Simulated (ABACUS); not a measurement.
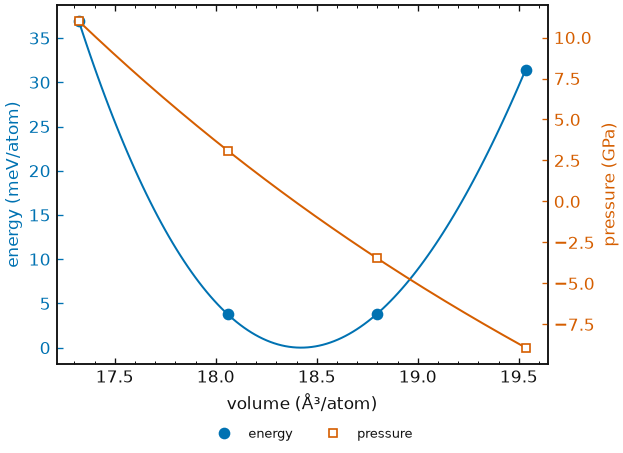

Computed with ABACUS 3.10.1: DFT in plane waves or numerical atomic orbitals with pseudopotentials, no spin polarisation; energies at scaled volumes of the given cell, shape and fractions fixed, counted from the fit's minimum, third-order Birch-Murnaghan fit. Level: RPBE.

| setting | value |
| --- | --- |
| k mesh | 9×9×9 |
| occupations | Fermi–Dirac |
| smearing width | 0.05 eV |
| potentials | SG15 ONCV 1.2 PBE |
| wave cutoff | 1116 eV |
| density cutoff | 4463 eV |
| program settings | basis pw |

Cell as given: a = 2.882 Å, b = 2.882 Å, c = 2.882 Å, α = 109.47°, β = 109.47°, γ = 109.47°; 1 atom.

Caption: Energy and pressure against volume for Nb, space group Im-3m (No. 229).

A third-order Birch–Murnaghan fit gives V0 = 18.42 Å³/atom, B0 = 164 GPa and B′ = 3.6. The energy is 36.91 meV/atom at volume 17.32 Å³/atom and 31.42 meV/atom at 19.53 Å³/atom; the lowest computed point is at volume 18.06 Å³/atom (3.77 meV/atom), and no other minimum shows among the points. The pressure falls from 11.00 GPa at volume 17.32 Å³/atom to −8.92 GPa at 19.53 Å³/atom, and changes sign near 18.41 Å³/atom.

Cost: 4 of the runs behind this (RPBE equation of state) took 2 to 2.1 s of wall time each, on 4 MPI ranks of Intel Xeon Platinum 8488C (Sapphire Rapids). The hosts were shared with other jobs.
